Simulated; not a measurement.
# Direct or indirect: BeTe (F-43m)

```yaml
crystal:
  lattice:
    - [0.00000, 2.77000, 2.77000]
    - [2.77000, 0.00000, 2.77000]
    - [2.77000, 2.77000, 0.00000]
  atoms:
    - { symbol: Te, position: [0.75000, 0.75000, 0.75000] }
    - { symbol: Be, position: [0.00000, 0.00000, 0.00000] }
```

Method: PBE, independent particles, without spin-orbit coupling, line width 0.15 eV (Gaussian). The band structure gives a fundamental gap of 1.86 eV. The spectrum of vertical transitions near the edge:

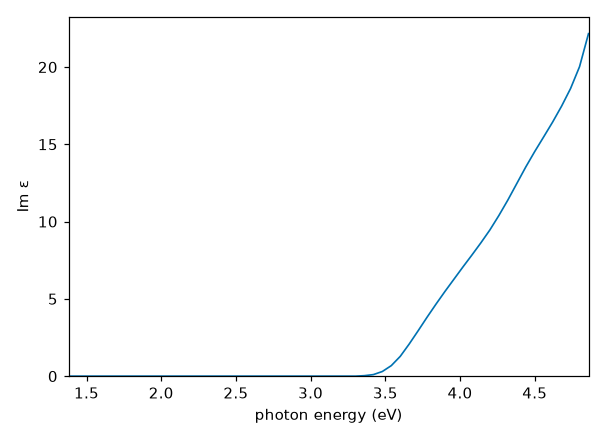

Is the gap direct or indirect, and about where do vertical transitions set in?

Indirect, by the band path, whose least direct gap is 3.59 eV. The curves fit this: they stay near zero above 1.86 eV and rise only from about 3.6 eV, though a forbidden direct transition would look alike. Lines are broadened by 0.15 eV, which spreads the edge, and phonons, which would give weak absorption from the fundamental gap up, are left out.

What the underlying runs cost (PBE, BeTe, 2 atoms, k-mesh 7×7×7, cutoff 420 eV), all on 4 threads of AMD EPYC 9R14 (Zen 4), shared host:

| run | dense mesh | wall time |
| --- | --- | --- |
| SCF and bands | – | 0.65 s |
| SCF and optical response | 8×8×8 | 3.4 s |

[Logs are printed without paths, hosts, clocks, repeated set-up lines and the standing remarks that a program may print on its own settings, such as how far it seeks lower states.]
